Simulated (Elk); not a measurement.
```
Cr
1.0
     2.96890    0.00000    0.00000
     0.00000    2.96890    0.00000
     0.00000    0.00000    2.96890
Cr
2
Direct
  0.00000 0.00000 0.00000
  0.50000 0.50000 0.50000
```

Space group Im-3m; a structure from a database of computed crystals, not necessarily the ambient phase; the SCF solution may not be the lowest one; spin-polarised.

Computed with Elk Kohn-Sham DFT of a periodic cell, TB-mBJ, APW+lo (Elk 11.2.3 (patched build)).

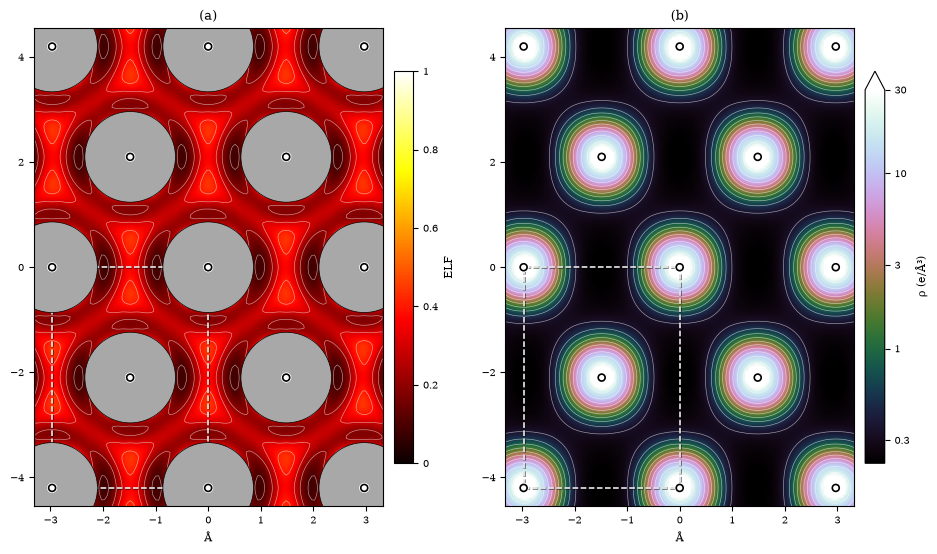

Cr. (a) ELF; (b) electron density on the (011) plane of the conventional cell. Circles mark the nuclei in the plane (Cr). Grey discs cover the atomic cores in the ELF map.

The calculation treats all electrons.

**What does the map show?**

The section cuts through Cr sites. Cr–Cr (2.57 Å): the density is about 0.31 e/Å³ at the midpoint; the ELF is about 0.30 at the midpoint: no localised pair shows between them. Between the atoms the lowest density in this plane is 0.22 e/Å³.

Time and hardware: the TB-mBJ band structure behind this took 4.4 min of wall time on 4 threads of Arm Neoverse V1. Command: `OMP_NUM_THREADS=4 elk`. The host was shared with other jobs.
